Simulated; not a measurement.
# AlN: gap against strain, [001]

AlN (space group P6₃mc, No. 186); a = 3.115 Å and c = 4.988 Å. The plane perpendicular to [001] was stretched or squeezed and the cell left free along [001], as in a thin film on a substrate; bands by Quantum ESPRESSO with PBEsol. The gap is that between the band edges, searched over the whole zone.

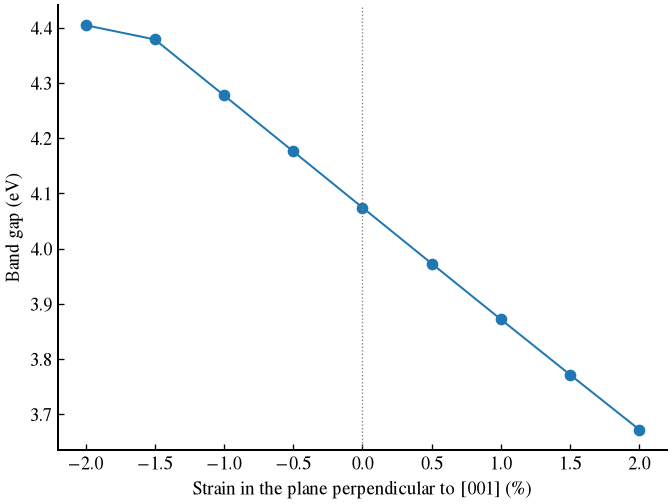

The gap is 4.07 eV without strain. At 0.5 % of compression it widens by 102 meV, at 0.5 % of stretching it narrows by 101 meV. The gap itself is probably too small, as PBEsol gaps mostly are.

Unless a measurement is named, the values are calculated.

Wall times in the study that this comes from, which may hold more runs than are used here (Quantum ESPRESSO's pw.x, PBEsol, AlN, 4 atoms, cutoff 45 Ry), all on 4 MPI ranks of Arm Neoverse V2, shared host:

| run | k-mesh | dense mesh | runs | wall time |
| --- | --- | --- | --- | --- |
| SCF | 6×6×4 | – | 2 | 2.3 to 3.2 s each |
| cell relaxation | 6×6×4 | – | 1 | 9.8 s |
| relaxation of atoms | 6×6×4 | – | 19 | 2.8 to 6.4 s each |
| states at fixed density | 18×18×8 | 18×18×8 | 9 | 7.3 to 8.2 s each |
| bands at fixed density | – | – | 20 | 1.5 to 9.5 s each |

Each time is that of one step. Some steps read the files of earlier runs, which need not all be listed here.

[This study's Quantum ESPRESSO runs used version 7.5.]
